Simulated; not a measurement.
# A sum rule for AlN

AlN (space group F4̄3m, No. 216), a = 4.368 Å. The program computed the response with PBE, from independent transitions between the bands, on a mesh of 10 × 10 × 10 k-points, with Gaussian lines of 0.25 eV full width.

All transitions between bands add to the electrons' share of the dielectric constant, ε∞, each weighted by the inverse of its energy.

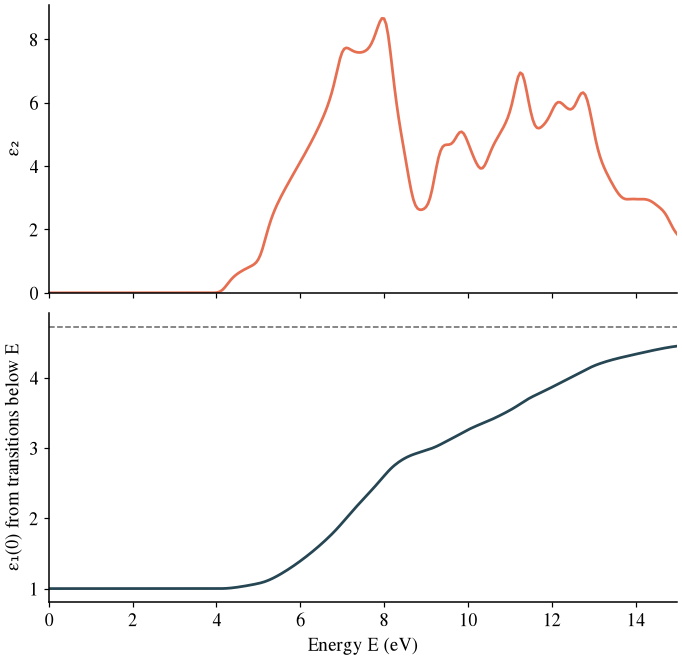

The lower curve adds up the transitions by ε₁(0) = 1 + (2/π) ∫ ε₂(E)/E dE, from zero to the energy on the axis. The dashed line marks where the run's own curve of ε₁ starts, 4.73. Half of what exceeds 1 is reached at 8.5 eV; transitions above 12 eV add 0.86. The integral ends at 4.45, so a small part comes from transitions beyond the plot. Weighted with E instead of 1/E, the same integral counts electrons: up to 15 eV it comes to 4.5 electrons for each AlN.

Without local fields ε∞ as a rule comes out larger than with them. The attraction between electron and hole is left out; it would move strength to lower energies. Since PBE tends to underestimate gaps, a measured ε∞ is probably lower. This is not the usual form of AlN, which has the space group P6₃mc.

Measured cost: 1.8 s on 4 threads of Arm Neoverse V2, shared host (SCF and optical response, PBE, AlN, 2 atoms, k-mesh 9×9×9, cutoff 420 eV, dense mesh 10×10×10).
